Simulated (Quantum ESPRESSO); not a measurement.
# Energy-loss spectra of GaP at finite momentum

What would EELS show for GaP at finite q?

Calculated with Quantum ESPRESSO 7.5; DFT, PBE, plane waves with norm-conserving potentials (PseudoDojo), scalar-relativistic, Liouville-Lanczos linear response at finite momentum transfer.

### Step 1. Starting point

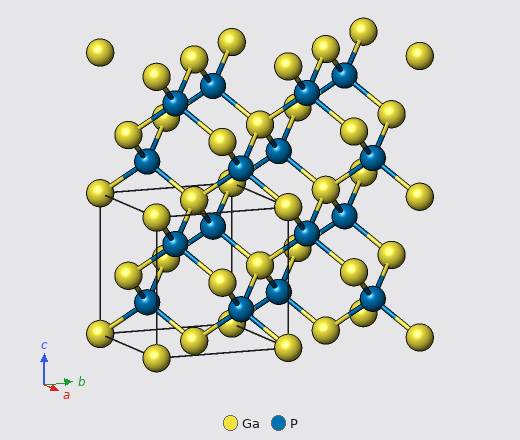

The cell as given, slightly off an axis (gallium yellow, phosphorus blue). 1×2×2 cells are drawn. This picture shows the conventional cell, with its axes. Bonds to atoms that aren't drawn are left out. Some periodic images of atoms are drawn too.

Structure file:

```cif
data_structure
_symmetry_space_group_name_H-M 'P 1'
_symmetry_Int_Tables_number 1
_cell_length_a 3.8541
_cell_length_b 3.8541
_cell_length_c 3.8541
_cell_angle_alpha 60.000
_cell_angle_beta 60.000
_cell_angle_gamma 60.000
_cell_volume 40.48
loop_
_atom_site_label
_atom_site_type_symbol
_atom_site_fract_x
_atom_site_fract_y
_atom_site_fract_z
_atom_site_occupancy
Ga1 Ga 0.00000 0.00000 0.00000 1
P2 P 0.75000 0.75000 0.75000 1
```

### Step 2. Ground state

First the ground state: is it a metal or has it a gap?

This step: DFT, PBE, plane waves with norm-conserving potentials (PseudoDojo), scalar-relativistic, ground state (Quantum ESPRESSO 7.5).

scf.in

```
&control
  calculation = 'scf'
  prefix = 'x'
  outdir = './tmp'
  pseudo_dir = './'
  verbosity = 'high'
/
&system
  ibrav = 0
  nat = 2
  ntyp = 2
  ecutwfc = 90
  occupations = 'smearing'
  smearing = 'fd'
  degauss = 0.003675
  nbnd = 13
/
&electrons
  conv_thr = 1e-09
  electron_maxstep = 100
/
ATOMIC_SPECIES
  Ga 1.0 Ga.upf
  P 1.0 P.upf
CELL_PARAMETERS angstrom
  0.000000000000 2.725250000000 2.725250000000
  2.725250000000 0.000000000000 2.725250000000
  2.725250000000 2.725250000000 0.000000000000
ATOMIC_POSITIONS crystal
  Ga 0.000000000000 0.000000000000 0.000000000000
  P 0.750000000000 0.750000000000 0.750000000000
K_POINTS automatic
  7 7 7 0 0 0
```

On the command line:

```bash
mpirun -n 4 pw.x -nk 4 -in scf.in
```

The log of the run:

```text
for quantum simulation of materials; please cite

     using ibrav=0 with symmetry is DISCOURAGED, use correct ibrav instead

     G-vector sticks info
     --------------------
     sticks:   dense  smooth     PW     G-vecs:    dense   smooth      PW
     Sum        1303    1303    379                31283    31283    4957

     Using Slab Decomposition

     bravais-lattice index     =            0
     lattice parameter (alat)  =       7.2832  a.u.
[...]
hartree contribution      =      52.24439531 Ry
     xc contribution           =     -46.02729653 Ry
     ewald contribution        =     -96.47762389 Ry

     convergence has been achieved in   8 iterations

     XML data file, charge density, pseudopotentials, collected wavefunctions

                                        0.00s GPU  (     164 calls)

=------------------------------------------------------------------------------=
   JOB DONE.
=------------------------------------------------------------------------------=
[key lines of the parts left out:]
!    total energy              =    -166.85705998 Ry
the Fermi energy is     8.3913 ev
```

Run time: 4.6 s. Hardware: 4 MPI ranks of Arm Neoverse V2, shared host; peak memory 0.07 GiB; 18 s of CPU time.

This step gave:

* total energy: -166.9 Ry
* gap on the k-mesh: 1.593 eV
* direct gap on the mesh: 1.818 eV

There is a gap, 1.59 eV on this mesh (points off the mesh can give less).

### Step 3. Ground state with the final occupations

The ground state once more, with the occupations that the first run showed to fit.

scf.in: that of step 2 with these lines changed.

```diff
@@ -12,6 +12,3 @@
   ecutwfc = 90
-  occupations = 'smearing'
-  smearing = 'fd'
-  degauss = 0.003675
-  nbnd = 13
+  occupations = 'fixed'
 /
```

On the command line:

```bash
mpirun -n 4 pw.x -nk 4 -in scf.in
```

The log of the run:

```text
[banner, memory and clock lines left out]

     using ibrav=0 with symmetry is DISCOURAGED, use correct ibrav instead

     G-vector sticks info

     bravais-lattice index     =            0
     lattice parameter (alat)  =       7.2832  a.u.
     unit-cell volume          =     273.1780 (a.u.)^3
     number of atoms/cell      =            2
     number of atomic types    =            2
     number of electrons       =        18.00
     number of Kohn-Sham states=            9
[...]
!    total energy              =    -166.85705998 Ry
     estimated scf accuracy    <          8.4E-10 Ry

     The total energy is the sum of the following terms:
     one-electron contribution =     -76.59667408 Ry
     hartree contribution      =      52.24455442 Ry
     xc contribution           =     -46.02731643 Ry
     ewald contribution        =     -96.47762389 Ry

     convergence has been achieved in  11 iterations

     XML data file, charge density, pseudopotentials, collected wavefunctions

                                        0.00s GPU  (     263 calls)
```

Wall time 4.7 s (4 MPI ranks); peak memory 0.07 GiB.

### Step 4. Loss function, TDDFT

At finite momentum transfer the loss function −Im 1/ε shows plasmons and single-particle transitions.

This step: DFT, PBE, plane waves with norm-conserving potentials (PseudoDojo), scalar-relativistic, Liouville-Lanczos linear response at finite momentum transfer (Quantum ESPRESSO 7.5).

eels.in

```
&lr_input
  prefix = 'x'
  outdir = './tmp'
  restart = .false.
/
&lr_control
  calculator = 'lanczos'
  itermax = 300
  q1 = 0.18402
  q2 = 0.0
  q3 = 0.0
  approximation = 'TDDFT'
  pseudo_hermitian = .true.
/
```

spectrum.in

```
&lr_input
  prefix = 'x'
  outdir = './tmp'
  eels = .true.
  itermax0 = 300
  itermax = 20000
  extrapolation = 'osc'
  epsil = 0.02205
  units = 1
  start = 0.0
  end = 40
  increment = 0.08
/
```

On the command line:

```bash
mpirun -n 4 turbo_eels.x -nk 4 -in eels.in
turbo_spectrum.x -in spectrum.in
```

The log of the run:

```text
[banner, memory and clock lines left out]

     IMPORTANT: XC functional enforced from input :
     Exchange-correlation= PBE
                           (   1   4   3   4   0   0   0)
     Any further DFT definition will be discarded

     G-vector sticks info

     I. Timrov, N. Vast, R. Gebauer, and S. Baroni,
     Electron energy loss and inelastic x-ray scattering cross sections
     from time-dependent density-functional perturbation theory
     Phys. Rev. B 88, 064301 (2013); ibid. 91, 139901 (2015).

     I. Timrov, N. Vast, R. Gebauer, and S. Baroni,
     to time-dependent density-functional perturbation theory
     Comp. Phys. Commun. 196, 460 (2015).

     O. Motornyi, N. Vast, I. Timrov, O. Baseggio, S. Baroni, and A. Dal Corso
     Electron energy loss spectroscopy of bulk gold with ultrasoft
     pseudopotentials and the Liouville-Lanczos method
     Phys. Rev. B  102, 035156 (2020).

     Using the TDDFT approximation

     Transferred momentum: q = (   0.18402   0.00000   0.00000  ) in units 2*pi/a

     G-vector sticks info

     bravais-lattice index     =            0
     lattice parameter (alat)  =       7.2832  a.u.
     unit-cell volume          =     273.1780 (a.u.)^3
     number of atoms/cell      =            2
     number of atomic types    =            2
     number of electrons       =        18.00
     number of Kohn-Sham states=            9
     kinetic-energy cutoff     =      90.0000  Ry
     charge density cutoff     =     360.0000  Ry
     Exchange-correlation= PBE
                           (   1   4   3   4   0   0   0)

     celldm(1)=   7.283166  celldm(2)=   0.000000  celldm(3)=   0.000000
     celldm(4)=   0.000000  celldm(5)=   0.000000  celldm(6)=   0.000000

     crystal axes: (cart. coord. in units of alat)
               a(1) = (   0.000000   0.707107   0.707107 )
               a(2) = (   0.707107   0.000000   0.707107 )
               a(3) = (   0.707107   0.707107   0.000000 )

     reciprocal axes: (cart. coord. in units 2 pi/alat)
               b(1) = ( -0.707107  0.707107  0.707107 )
               b(2) = (  0.707107 -0.707107  0.707107 )
               b(3) = (  0.707107  0.707107 -0.707107 )

     ./Ga.upf
     Pseudo is Norm-conserving + core correction, Zval = 13.0
     Generated using ONCVPSP code by D. R. Hamann
     Using radial grid of 1902 points,  6 beta functions with:
                l(1) =   0
                l(2) =   0
                l(3) =   1
                l(4) =   1
                l(5) =   2
                l(6) =   2

     ./P.upf
     Pseudo is Norm-conserving + core correction, Zval =  5.0
     Generated using ONCVPSP code by D. R. Hamann
     Using radial grid of 1298 points,  6 beta functions with:
                l(1) =   0
                l(2) =   0
                l(3) =   1
                l(4) =   1
                l(5) =   2
                l(6) =   2

     atomic species   valence    mass     pseudopotential
     Ga               13.00     1.00000     Ga( 1.00)
     P                 5.00     1.00000     P ( 1.00)

     24 Sym. Ops. (no inversion) found

   Cartesian axes

     site n.     atom                  positions (alat units)
         1        Ga     tau(   1) = (   0.0000000   0.0000000   0.0000000  )
         2        P      tau(   2) = (   1.0606602   1.0606602   1.0606602  )

     number of k points=   224

     Number of k-points >= 100: set verbosity='high' to print them.

     Dense  grid:    31283 G-vectors     FFT dimensions: (  45,  45,  45)

     The potential is recalculated from file :

     Starting wfcs are   13 atomic wfcs

     Band Structure Calculation
     Davidson diagonalization with overlap

     ethr =  1.00E-11,  avg # of iterations = 14.1

     End of band structure calculation

     Number of k-points >= 100: set verbosity='high' to print the bands.

     highest occupied level (ev):     7.6148

     XML data file, pseudopotentials, collected wavefunctions

     bravais-lattice index     =            0
     lattice parameter (a_0)   =       7.2832  a.u.
     unit-cell volume          =     273.1780 (a.u.)^3
     number of atoms/cell      =            2
     number of atomic types    =            2
     kinetic-energy cut-off    =      90.0000  Ry
     charge density cut-off    =     360.0000  Ry
     Exchange-correlation= PBE
                           (   1   4   3   4   0   0   0)

     celldm(1)=    7.28317  celldm(2)=    0.00000  celldm(3)=    0.00000
     celldm(4)=    0.00000  celldm(5)=    0.00000  celldm(6)=    0.00000

     crystal axes: (cart. coord. in units of a_0)
               a(1) = (  0.0000  0.7071  0.7071 )
               a(2) = (  0.7071  0.0000  0.7071 )
               a(3) = (  0.7071  0.7071  0.0000 )

     reciprocal axes: (cart. coord. in units 2 pi/a_0)
               b(1) = ( -0.7071  0.7071  0.7071 )
               b(2) = (  0.7071 -0.7071  0.7071 )
               b(3) = (  0.7071  0.7071 -0.7071 )

     Atoms inside the unit cell:

   Cartesian axes

     site n.  atom      mass           positions (a_0 units)
        1     Ga      1.0000   tau( 1) = (    0.00000    0.00000    0.00000  )
        2     P       1.0000   tau( 2) = (    1.06066    1.06066    1.06066  )

      4 Sym.Ops. (no q -> -q+G )

                                    s                        frac. trans.

      isym =  1     identity

 cryst.   s( 1) = (     1          0          0      )
                  (     0          1          0      )
                  (     0          0          1      )

 cart.    s( 1) = (  1.0000000 -0.0000000  0.0000000 )
                  ( -0.0000000  1.0000000  0.0000000 )
                  ( -0.0000000  0.0000000  1.0000000 )

 cryst.   s( 2) = (    -1          0          0      )
                  (    -1          0          1      )
                  (    -1          1          0      )

 cart.    s( 2) = (  1.0000000  0.0000000 -0.0000000 )
                  ( -0.0000000 -1.0000000 -0.0000000 )
                  ( -0.0000000 -0.0000000 -1.0000000 )

 cryst.   s( 3) = (    -1          0          0      )
                  (    -1          1          0      )
                  (    -1          0          1      )

 cart.    s( 3) = (  1.0000000 -0.0000000  0.0000000 )
                  ( -0.0000000 -0.0000000 -1.0000000 )
                  ( -0.0000000 -1.0000000 -0.0000000 )

 cryst.   s( 4) = (     1          0          0      )
                  (     0          0          1      )
                  (     0          1          0      )

 cart.    s( 4) = (  1.0000000  0.0000000 -0.0000000 )
                  ( -0.0000000  0.0000000  1.0000000 )
                  ( -0.0000000  1.0000000  0.0000000 )

     G cutoff =  483.7079  (  31283 G-vectors)     FFT grid: ( 45, 45, 45)
     number of k points=   224
                       cart. coord. in units 2pi/a_0
        k(    1) = (   0.0000000   0.0000000   0.0000000), wk =   0.0058309
        k(    2) = (   0.1840200   0.0000000   0.0000000), wk =   0.0000000
        k(    3) = (   0.1010153   0.1010153  -0.1010153), wk =   0.0116618
        k(    4) = (   0.2850353   0.1010153  -0.1010153), wk =   0.0000000
        k(    5) = (   0.2020305   0.2020305  -0.2020305), wk =   0.0116618
        k(    6) = (   0.3860505   0.2020305  -0.2020305), wk =   0.0000000
        k(    7) = (   0.3030458   0.3030458  -0.3030458), wk =   0.0116618
        k(    8) = (   0.4870658   0.3030458  -0.3030458), wk =   0.0000000
        k(    9) = (   0.2020305  -0.0000000   0.0000000), wk =   0.0058309
        k(   10) = (   0.3860505  -0.0000000   0.0000000), wk =   0.0000000
        k(   11) = (   0.3030458   0.1010153  -0.1010153), wk =   0.0116618
        k(   12) = (   0.4870658   0.1010153  -0.1010153), wk =   0.0000000
        k(   13) = (   0.4040610   0.2020305  -0.2020305), wk =   0.0116618
        k(   14) = (   0.5880810   0.2020305  -0.2020305), wk =   0.0000000
        k(   15) = (  -0.2020305  -0.4040610   0.4040610), wk =   0.0116618
        k(   16) = (  -0.0180105  -0.4040610   0.4040610), wk =   0.0000000
[...]
k(  217) = (   0.4040610   0.6060915  -0.0000000), wk =   0.0233236
        k(  218) = (   0.5880810   0.6060915  -0.0000000), wk =   0.0000000
        k(  219) = (   0.6060915   0.0000000  -0.4040610), wk =   0.0233236
        k(  220) = (   0.7901115   0.0000000  -0.4040610), wk =   0.0000000
        k(  221) = (  -0.6060915  -0.0000000  -0.4040610), wk =   0.0233236
        k(  222) = (  -0.4220715  -0.0000000  -0.4040610), wk =   0.0000000
        k(  223) = (  -0.0000000  -0.4040610  -0.6060915), wk =   0.0233236
        k(  224) = (   0.1840200  -0.4040610  -0.6060915), wk =   0.0000000

     ./Ga.upf
     Pseudo is Norm-conserving + core correction, Zval = 13.0
     Generated using ONCVPSP code by D. R. Hamann
     Using radial grid of 1902 points,  6 beta functions with:
                l(1) =   0
                l(2) =   0
                l(3) =   1
                l(4) =   1
                l(5) =   2
                l(6) =   2

     ./P.upf
     Pseudo is Norm-conserving + core correction, Zval =  5.0
     Generated using ONCVPSP code by D. R. Hamann
     Using radial grid of 1298 points,  6 beta functions with:
                l(1) =   0
                l(2) =   0
                l(3) =   1
                l(4) =   1
                l(5) =   2
                l(6) =   2

     LANCZOS LINEAR-RESPONSE SPECTRUM CALCULATION

     Using the pseudo-Hermitian Lanczos algorithm

     Number of Lanczos iterations =    300

     Lanczos iteration:      1
     alpha(00000001)=  0.000000
     beta (00000001)=  0.686597
     gamma(00000001)=  0.686597
     z1=       1  0.000000000000000E+00  0.000000000000000E+00

     Lanczos iteration:      2
     alpha(00000002)=  0.000000
     beta (00000002)= 19.127704
     gamma(00000002)= 19.127704
     z1=       1  0.358954294688853E-01  0.485293833412805E-17

     Lanczos iteration:      3
     alpha(00000003)=  0.000000
     beta (00000003)= 25.657456
     gamma(00000003)= 25.657456
     z1=       1  0.000000000000000E+00  0.000000000000000E+00

     Lanczos iteration:      4
     alpha(00000004)=  0.000000
     beta (00000004)= 32.534798
     gamma(00000004)= 32.534798
     z1=       1 -0.283077027328289E-01  0.595207107438052E-14

     Lanczos iteration:      5
     alpha(00000005)=  0.000000
     beta (00000005)= 45.078549
     gamma(00000005)= 45.078549
     z1=       1  0.000000000000000E+00  0.000000000000000E+00

     Lanczos iteration:      6
     alpha(00000006)=  0.000000
     beta (00000006)= 44.925779
     gamma(00000006)= 44.925779
     z1=       1  0.284039627568359E-01 -0.920298486762948E-14

     Lanczos iteration:      7
     alpha(00000007)=  0.000000
     beta (00000007)= 43.349939
     gamma(00000007)= 43.349939
     z1=       1  0.000000000000000E+00  0.000000000000000E+00

     Lanczos iteration:      8
     alpha(00000008)=  0.000000
     beta (00000008)= 47.943701
     gamma(00000008)= 47.943701
     z1=       1 -0.256824155967704E-01  0.111687235667645E-13

     Lanczos iteration:      9
     alpha(00000009)=  0.000000
     beta (00000009)= 50.730682
     gamma(00000009)= 50.730682
     z1=       1  0.000000000000000E+00  0.000000000000000E+00

     Lanczos iteration:     10
     alpha(00000010)=  0.000000
     beta (00000010)= 43.664318
     gamma(00000010)= 43.664318
     z1=       1  0.298386992160063E-01 -0.157320128558944E-13

[... 280 further cycles ...]
     Lanczos iteration:    291
     alpha(00000291)=  0.000000
     beta (00000291)= 44.932133
     gamma(00000291)= 44.932133
     z1=       1  0.000000000000000E+00  0.000000000000000E+00

     Lanczos iteration:    292
     alpha(00000292)=  0.000000
     beta (00000292)= 45.484521
     gamma(00000292)= 45.484521
     z1=       1 -0.499075990420940E-02 -0.621774966142765E-13

     Lanczos iteration:    293
     alpha(00000293)=  0.000000
     beta (00000293)= 44.985521
     gamma(00000293)= 44.985521
     z1=       1  0.000000000000000E+00  0.000000000000000E+00

     Lanczos iteration:    294
     alpha(00000294)=  0.000000
     beta (00000294)= 45.286475
     gamma(00000294)= 45.286475
     z1=       1  0.495759353500268E-02  0.626214430990749E-13

     Lanczos iteration:    295
     alpha(00000295)=  0.000000
     beta (00000295)= 45.034759
     gamma(00000295)= 45.034759
     z1=       1  0.000000000000000E+00  0.000000000000000E+00

     Lanczos iteration:    296
     alpha(00000296)=  0.000000
     beta (00000296)= 45.547849
     gamma(00000296)= 45.547849
     z1=       1 -0.490174693377049E-02 -0.627170468607986E-13

     Lanczos iteration:    297
     alpha(00000297)=  0.000000
     beta (00000297)= 44.829903
     gamma(00000297)= 44.829903
     z1=       1  0.000000000000000E+00  0.000000000000000E+00

     Lanczos iteration:    298
     alpha(00000298)=  0.000000
     beta (00000298)= 45.577384
     gamma(00000298)= 45.577384
     z1=       1  0.482135697811892E-02  0.624416027577798E-13

     Lanczos iteration:    299
     alpha(00000299)=  0.000000
     beta (00000299)= 44.902689
     gamma(00000299)= 44.902689
     z1=       1  0.000000000000000E+00  0.000000000000000E+00

     Lanczos iteration:    300
     alpha(00000300)=  0.000000
     beta (00000300)= 45.520820
     gamma(00000300)= 45.520820
     z1=       1 -0.475588735074921E-02 -0.623044410185650E-13
     End of Lanczos iterations

     Finished linear response calculation...

                                        0.00s GPU  (     150 calls)
                                        0.00s GPU  (    4200 calls)

     US routines

     EELS routines
                                        0.00s GPU  (     150 calls)
```

Elapsed: 4.2 min, on 4 MPI ranks; peak memory 0.24 GiB; 17 min of CPU time.

Read-outs, printed or worked out from the files:

* f-sum rule violated by: 59.31 %
* centre of weight of the strongest loss peak in the window: 16.90 eV

[end of part 1 of 2]

[Machine, clock, banner and «Message from routine» lines are left out of the logs.]

[Logs are printed without paths, hosts, clocks, repeated set-up lines and the standing remarks that a program may print on its own settings, such as how far it seeks lower states.]

[Hosts, paths, dates, database ids (printed as entryN), source tags and the programs' standing remarks are cut or masked in the printed files.]
